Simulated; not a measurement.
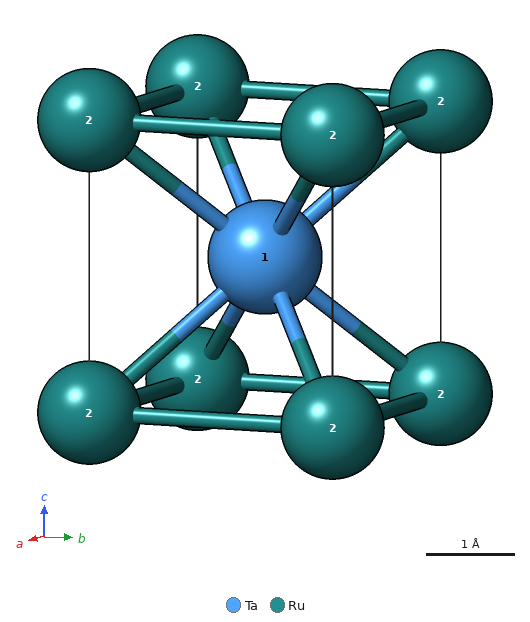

Figure 1. The structure as given in the input (ball-and-stick view of the cell of the calculation, seen slightly off an axis; atoms are numbered from 1 in the order of the input). An atom can appear more than once, as a periodic image.

# Single-point calculation, with input and output: TaRu

TaRu (P4/mmm, 2 atoms in the cell), computed with DFT PBE, scalar-relativistic, plane waves, PAW, no spin polarisation.

The structure derives from an entry of the Crystallography Open Database. Figures and captions count atoms from 1; the log counts them from 0 in places.

## Input
```yaml
crystal:
  lattice:
    - [3.0529993009, 0.0, 0.0]
    - [0.0, 3.0529993009, 0.0]
    - [0.0, 0.0, 3.3889992239]
  atoms:
    - { symbol: Ta, position: [0.5, 0.5, 0.5] }
    - { symbol: Ru, position: [0.0, 0.0, 0.0] }
basis:
  ecutwfc: 420
kpoints:
  mp_grid: { grid: [6, 6, 6] }
hamiltonian:
  xc: pbe
scf:
  occupations: { method: gaussian, width: 0.1 }
output:
  forces: true
  stress: true
  eigenvalues: true
```

Run on 4 threads of Intel Xeon @ 2.60GHz (Ice Lake), 24 GiB of memory available, shared host.

Launch command:
```bash
dft run input.yaml --threads 4 --pin off --max-ram 9216MiB --backend cpu --events-out ev --progress --plain --runs-dir out
```

## What the program printed
```
Engine: dft, x86_64-unknown-linux-gnu
Pseudopotentials: kind: paw
Pseudopotential: Ta, paw, valence charge 13, recommended cutoff 420 eV (normal), Ta.paw
Pseudopotential: Ru, paw, valence charge 16, recommended cutoff 420 eV (normal), Ru.paw
Functional definition: PBE
  parameter kappa = 0.804
  parameter beta = 0.06672455060314922
  exchange = pbe_x(kappa = kappa, mu = beta*pi^2/3)
  correlation = pbe_c(beta = beta)
Crystal: 2 atoms, lattice volume = 31.588 Å³
Basis set: ecut = 420 eV, 643 PW (Γ), exchange–correlation on 48×48×48 points (8 copies of the dense FFT grid, shifted against one another)
Bands: 19, of which v1, the nominal top of the filled ones, is band 15 counted from 1 (14 counted from 0)
Symmetry: 16 space group operations
Space group: P4/mmm (ITA 123), of the structure as read, at distance tolerance 3.2e-5 Å
k-points: 40 of 216
Non-local potential: Ta, projectors of the file, l = 0: 3, l = 1: 2, l = 2: 2, l = 3: 1
Non-local potential: Ru, projectors of the file, l = 0: 3, l = 1: 2, l = 2: 2, l = 3: 1
PAW form: soft (Blöchl's): semilocal exchange-correlation on the pseudo side does not see the compensation charge
PAW one-centre angular grid: Ta, 590 points (default); XC on 64 Gauss nodes
PAW one-centre angular grid: Ru, 590 points (default); XC on 64 Gauss nodes
Initial density: superposition of atomic densities (neutral atoms: chi_scale 0, normalization atom), corrected by the library's trained network
Initial wavefunctions: pseudopotential atomic-orbital guess
Functional: x = pbe(κ = 0.804, μ = 0.2195149727645171), c = pbe(β = 0.06672455060314922)
SCF iter   1: F=—  HF=-15811.559450 eV  |F-HF|=—  |Δ(HF+E_count)|=         —  Δρ=5.41e-3  dr2=6.03e-3  ethr=1.77e-3  ⟨swp⟩=5.0  Hψ=3239  notcnv=0
preconditioner: auto → none  [metal: Δε(μ)=0.029 eV  Ē_g=5.594 eV  σ=0.100 eV  W_gap=0.16  n_scr=6 (ndim 8)  ℏωp=23.8 eV  f_vac=0.000  D(μ)=1.86/eV (n_scr^D=18)  sad-step TF]
SCF iter   2: F=—  HF=-15811.559382 eV  |F-HF|=—  |Δ(HF+E_count)|=   6.82e-5  Δρ=2.94e-3  dr2=1.98e-3  ethr=2.08e-5  ⟨swp⟩=2.0  Hψ=1462  notcnv=0
SCF iter   3: F=—  HF=-15811.559079 eV  |F-HF|=—  |Δ(HF+E_count)|=   3.03e-4  Δρ=3.32e-4  dr2=2.44e-5  ethr=6.83e-6  ⟨swp⟩=2.3  Hψ=1064  notcnv=0
SCF iter   4: F=—  HF=-15811.559097 eV  |F-HF|=—  |Δ(HF+E_count)|=   1.75e-5  Δρ=1.03e-4  dr2=9.35e-7  ethr=8.42e-8  ⟨swp⟩=2.0  Hψ=1336  notcnv=0
iter 5 did not close the SCF: its close was put off for the readings that it lacked (scf_convergence_deferred on its scf_iter line)
SCF iter   5: F=-15811.559097 eV  HF=-15811.559097 eV  |F-HF|=4.65e-8  |Δ(HF+E_count)|=   4.83e-7  Δρ=2.18e-5  dr2=9.90e-8  ethr=3.22e-9  ⟨swp⟩=2.0  Hψ=1286  notcnv=0
SCF iter   6: F=-15811.559097 eV  HF=-15811.559097 eV  |F-HF|=3.20e-9  |Δ(HF+E_count)|=   1.36e-8  Δρ=4.32e-6  dr2=4.70e-9  ethr=3.41e-10  ⟨swp⟩=3.3  Hψ=3094  notcnv=0
SCF 1 converged in 6 iterations: F = -15811.559097 eV  dr2 = 4.70e-9
  greatest PAW one-centre occupation: 0.999 electrons in one spin orbital (limit 2), on the Ta atom at site 0 (counted from 0), in its partial waves of l = 0
```

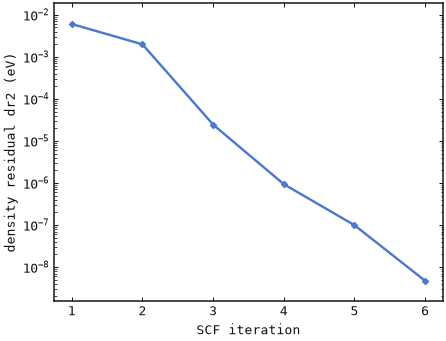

Figure 2. Convergence of the self-consistent field: density residual dr2 against the SCF iteration. The residual falls at every step.

```
SCF converged after 6 iterations
Free energy (F): -15811.559097 eV
Harris-Foulkes:  -15811.559097 eV  (|F-HF|=3.20e-9)
Internal energy: -15811.549509 eV  (E = F + TS)
E sigma→0 (E₀):  -15811.554303 eV
Entropy (-TS):   -0.009588 eV (-4.794 meV/atom)
Fermi energy:    21.514886 eV
--- Per-component energies (eV) ---
  E_band       = -171.312950
  E_kinetic    = 880.632515
  E_local      = -1923.222073  (includes V_loc(G=0)·N_el)
  E_nonlocal   = 357.341444
  E_hartree    = 646.260975
  E_xc         = -409.483490
  E_vxc        = -443.871858  (∫ρ·V_xc dr)
  E_paw        = -11857.363915  (= ΣΔE_a)
  E_vpaw       = -334.713331  (= ΣTr[D̂ρ^β])
  E_aug_tail   = -0.000023  (compensation charges beyond the density's cutoff)
  E_ewald      = -3505.714941
  E_smearing   = -0.009588  (= −TS)
  E_closure    = 0.000000  (closes the sum)
  Σ components = -15811.559097   (vs F -15811.559097, Δ=0.00e0)
--- Forces (eV/Å), atoms counted from 1 ---
  atom   1  Ta     0.00000000    -0.00000000     0.00000000
  atom   2  Ru    -0.00000000    -0.00000000     0.00000000
  max |Σ_I F_I| component: 3.55e-30 eV/Å
--- Stress (GPa, compression-positive) ---
        2.485922       0.000000       0.000000
        0.000000       2.485922       0.000000
        0.000000       0.000000       3.555863
  P = ⅓ Tr σ = 2.8426 GPa (28.426 kbar)
--- Band table (eV; the first three rows and the last of 40) ---
  k-point 0: bands = ["-51.5413", "-46.8991", "-21.5428", "-21.4950", "-21.4950", "-13.3209", "-13.1990", "-13.1990", "12.7947", "15.5929", "15.8094", "19.0668", "19.0668", "19.9116", "21.8970", "23.2398", "25.7973", "25.9028", "25.9028"]
  k-point 1: bands = ["-51.5400", "-46.8989", "-21.5512", "-21.4922", "-21.4922", "-13.3710", "-13.2018", "-13.2018", "13.3217", "15.9419", "16.0734", "19.1481", "19.1481", "20.0522", "21.2926", "23.1274", "24.6860", "24.6860", "25.5001"]
  k-point 2: bands = ["-51.5375", "-46.8985", "-21.5681", "-21.4867", "-21.4867", "-13.4701", "-13.2075", "-13.2075", "14.7007", "16.6165", "16.8144", "19.3933", "19.3933", "19.9500", "20.3770", "22.3141", "23.0264", "23.0264", "24.8781"]
  k-point 39: bands = ["-51.5127", "-46.8536", "-21.6277", "-21.6277", "-21.5496", "-13.6063", "-13.6063", "-13.4268", "17.5740", "18.0031", "18.0031", "18.2536", "18.9084", "18.9084", "21.0649", "21.7147", "25.2587", "26.6368", "29.0514"]
```

## Results in brief

```json
{"quantity": "outcome", "value": "converged"}
{"quantity": "space group (tolerance 0.01 Å)", "value": "P4/mmm (123)"}
{"quantity": "electrons treated", "value": "29"}
{"quantity": "free energy", "value": "−15811.5591 eV"}
{"quantity": "Fermi energy", "value": "21.515 eV"}
{"quantity": "gap on the k-point mesh", "value": "none (metallic)"}
{"quantity": "pressure", "value": "2.84 GPa"}
{"quantity": "largest force (length of the vector)", "value": "under 0.001 eV/Å"}
{"quantity": "peak memory", "value": "0.36 GiB"}
```

## Remarks

Spin–orbit coupling is left out, which matters for Ta.

The PBE single point behind this (2 atoms in its input) needed 0.5 s of wall time on 4 threads of Intel Xeon at 2.6 GHz (Ice Lake). The machine was shared, and the program was a development build.
